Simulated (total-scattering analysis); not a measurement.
# Neighbours in glassy 94SiO₂–6Al₂O₃ (mol %)

2397 atoms of glassy 94SiO₂–6Al₂O₃ (mol %) at 300 K were simulated by classical molecular dynamics, Morse and Coulomb pair potential with partial charges (Pedone, Malavasi, Menziani, Cormack and Segre, J. Phys. Chem. B 110, 11780 (2006)). The density is 2.40 g/cm³. All curves are averages over 8.0 ps. How it was made: 2397 atoms placed at random at 2.24 g/cm³, melted at 3500 K for 8 ps, cooled at 200 K/ps. So fast a quench leaves no time for crystals.

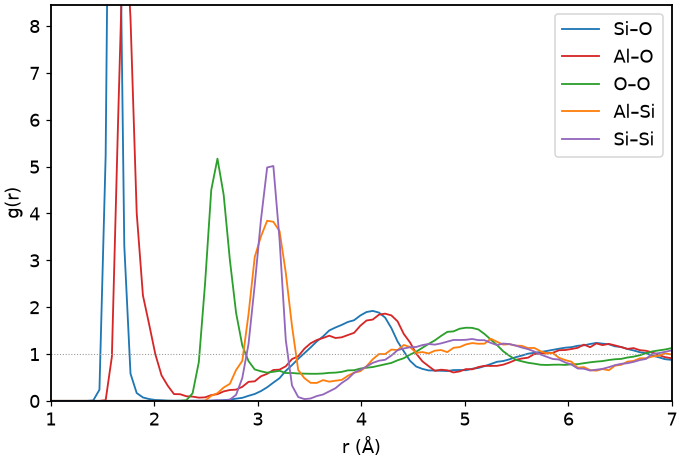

The first peaks of Si–O and Al–O run out of the frame, up to g = 19 and 11. The Si–O curve has its first peak at 1.61 Å and its first minimum at 2.06 Å. Counting up to there gives 3.99 O atoms around each Si. The count from the other side follows from the composition: 3.99 × 0.302/0.660 = 1.82 Si around each O. Between this shell and the next g(r) falls nearly to zero, so the count doesn't depend on the exact end. Far out g(r) tends to 1, the average density: there is no long-range order. Al–Al is left out. O–O, Al–Si and Si–Si pairs mostly aren't bonded: their first peaks are distances between second neighbours. Where g is still large at the end of a shell, the count depends much on where that end is set.

| pair a–b | first peak (Å) | end of the first shell (Å) | g there | b around a | a around b |
| --- | --- | --- | --- | --- | --- |
| Si–O | 1.61 | 2.06 | 0.02 | 3.99 | 1.82 |
| Al–O | 1.72 | 2.44 | 0.09 | 4.07 | 0.23 |
| O–O | 2.60 | 3.54 | 0.58 | 8.43 | 8.43 |
| Al–Si | 3.12 | 3.58 | 0.41 | 4.50 | 0.56 |
| Si–Si | 3.12 | 3.50 | 0.07 | 3.67 | 3.67 |

Cost of the run (LAMMPS, dynamics of 19630 steps in all, Al90Si724O1583, 2397 atoms): 4.2 min of wall time on 1 thread of Arm Neoverse V1, shared host.
